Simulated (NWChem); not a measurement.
# HI (hydrogen iodide) at TPSSh/def2-TZVPP (core potential)

We compute a structure relaxation of HI (hydrogen iodide). 

Program for the calculation: NWChem 7.3.0.

2 further runs of the same task are left out: 2 set aside as unsound or not needed.

**Measured values to compare with.**

From NIST CCCBDB, for the gas: dipole moment 0.45 D.

From Huber and Herzberg, Constants of Diatomic Molecules, for the gas: bond length 1.60916 Å.

The results are compared with them further down.

## 1. The system as given

The species is HI (2 atoms), meant as a singlet with charge 0. SMILES: `I`. The coordinates come from a PBE0-D4/def2-TZVP relaxation. The run starts from this shape.

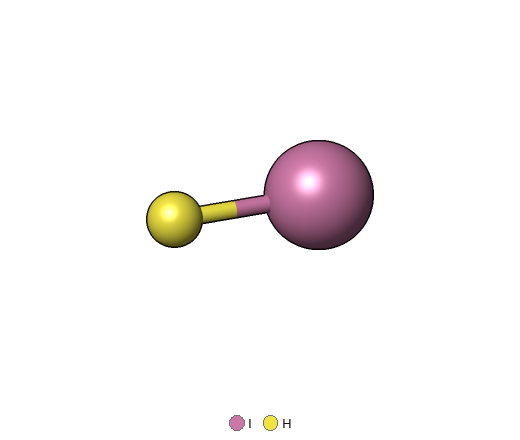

The structure, seen from a chosen angle (iodine pink, hydrogen yellow).

## 2. A structure relaxation at TPSSh/def2-TZVPP (core potential)

hi.nw

```
start hi
title "HI optimise"
memory total 2200 mb

geometry units angstrom
  I    -0.683900    0.245800   -0.346200
  H     0.683900   -0.245800    0.346200
end

basis "ao basis" spherical bse
  * library def2-TZVPP
end

ecp bse
  I library def2-TZVPP
end

dft
  xc xctpssh
  grid fine
  convergence energy 1e-08
  maxiter 100
  mulliken
  noprint "final vectors analysis"
end

driver
  tight
  maxiter 40
end

task dft optimize
```

The run is started by

```
nwchem hi.nw > hi.out
```

The log of the run:

```text
[...]
 Group name             C4v
[...]
          Wavefunction type:  closed shell.
          No. of atoms     :     2
          No. of electrons :    26
[...]
          Charge           :     0
          Spin multiplicity:     1
[...]
          AO basis - number of functions:    64
[...]
              XC Information
              --------------
                  TPSS hybrid Method XC Functional
                     Hartree-Fock (Exact) Exchange  0.100
                  TPSS metaGGA Exchange Functional  0.900
             TPSS03 metaGGA Correlation Functional  1.000
[...]
 d= 0,ls=0.0,diis     1   -298.1988701747 -3.06D+02  9.39D-03  1.52D-01     1.8
[...]
         Total DFT energy =     -298.217984312120
[...]
  wavefunction    = closed shell
[...]
@    0    -298.21798431  0.0D+00  0.00109  0.00109  0.00000  0.00000     10.4
[...]
         Total DFT energy =     -298.217986603205
[...]
@    1    -298.21798660 -2.3D-06  0.00049  0.00049  0.00084  0.00145     16.3
[...]
         Total DFT energy =     -298.217987187617
[...]
         Total DFT energy =   -298.217987187617
[...]
@    2    -298.21798719 -5.8D-07  0.00000  0.00000  0.00069  0.00120     21.8
[...]
 d= 0,ls=0.0,diis     2   -298.2179871936 -3.92D-12  8.07D-08  1.40D-11    23.3
         Total DFT energy =     -298.217987193568
      One electron energy =     -534.667381259228
           Coulomb energy =      250.715283154296
    Exchange-Corr. energy =      -22.468829613529
 Nuclear repulsion energy =        8.202940524893
[...]
      Total Density - Mulliken Population Analysis
     ---------------------------------------------
    Atom       Charge   Shell Charges
 -----------   ------   -------------------------------------------------------
    1 I   25    25.05   0.19 -0.78  1.62  0.99  1.16  0.76 -0.49  6.44  1.41  2.73  1.00  9.17  0.82  0.04  0.00  0.01
    2 H    1     0.95   0.22  0.54  0.14  0.00  0.05  0.00
[...]
         Total DFT energy =   -298.217987193568
[...]
                         DFT ENERGY GRADIENTS
    atom               coordinates                        gradient
                 x          y          z           x          y          z
   1 I       0.000000   0.000000  -0.058994    0.000000   0.000000   0.000000
   2 H       0.000000   0.000000   2.988693    0.000000   0.000000  -0.000000
[...]
@    3    -298.21798719 -6.0D-09  0.00000  0.00000  0.00000  0.00001     25.8
[...]
      Optimization converged
[...]
@    3    -298.21798719 -6.0D-09  0.00000  0.00000  0.00000  0.00001     25.8
[...]
```

Wall time 26 s (1 thread of Intel Xeon Platinum 8488C (Sapphire Rapids), shared host); peak memory 0.12 GiB.

Step by step:

| step | energy from the first frame kept (eV) |
| --- | --- |
| 0 | 0.0000 |
| 1 | -0.0001 |
| 2 | -0.0001 |
| 3 | -0.0001 |

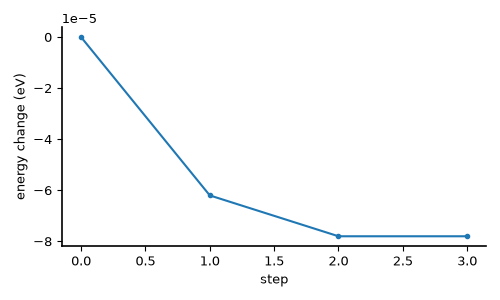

Energy along the run.

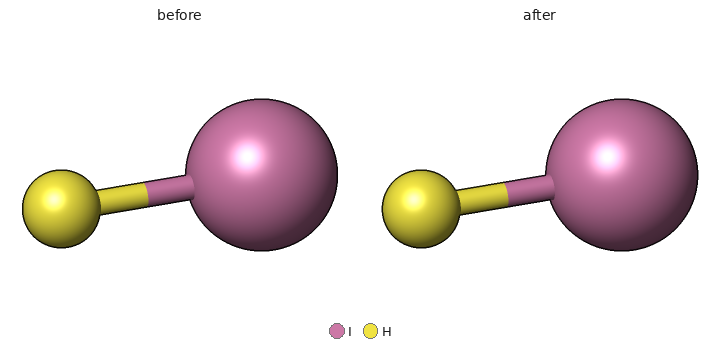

Before and after, at one scale.

After the run. Bond lengths: I1–H2 1.613 Å.

## 3. Summary of results

Level: TPSSh/def2-TZVPP (core potential).

| quantity | value |
| --- | --- |
| total energy at the end | -298.21799 Eh |
| dipole moment | 0.46 D |
| bond length | 1.613 Å |

**Reading.** At the final geometry: Bond lengths: I1–H2 1.613 Å. The optimisation took 4 steps and changed the energy by -0.000 eV. The measured dipole moment is 0.45 D (NIST CCCBDB); the computed value is 0.01 D (3 %) too high. Experiment gives 1.609 Å for the bond length (Huber and Herzberg, Constants of Diatomic Molecules), so the computed value is 0.004 Å (0.2 %) too high.
